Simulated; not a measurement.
# Mg₃Sb₂: zone-centre modes as displacements

Mg₃Sb₂ in the trigonal space group P3̄m1. Drawn are three of the zone-centre modes. The arrows give direction and relative size of each atom's displacement. Modes computed with r²SCAN by linear response, at the computed lattice constants.

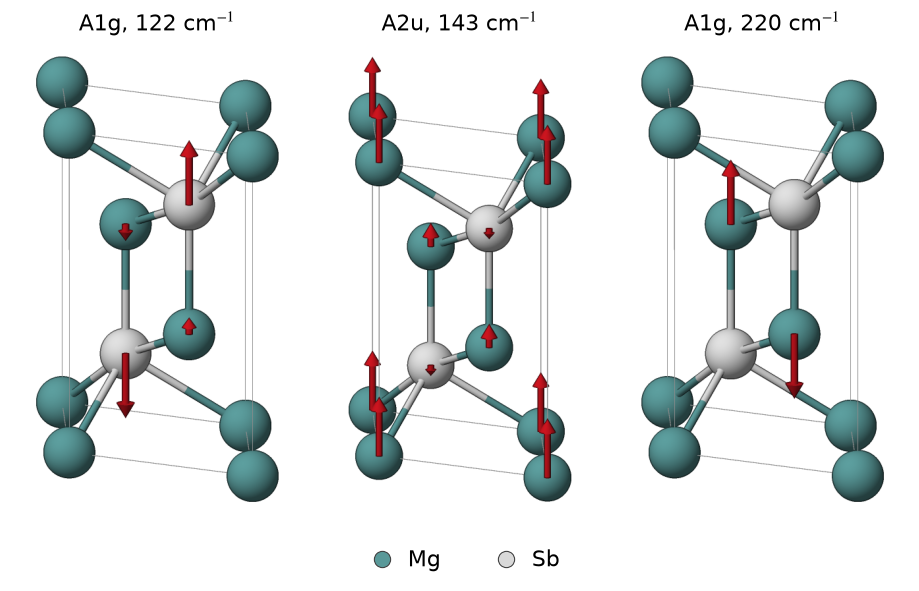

- The A1g mode at 122 cm⁻¹: Sb has 99 % of the kinetic energy.
- The A2u mode at 143 cm⁻¹: Mg has 80 % of the kinetic energy.
- The A1g mode at 220 cm⁻¹: Mg has 99 % of the kinetic energy.

The run (DFPT phonons, r2SCAN, Mg3Sb2, 5 atoms, k-mesh 9×9×6, cutoff 500 eV) took 9.5 min on 4 threads of Arm Neoverse V1, shared host.
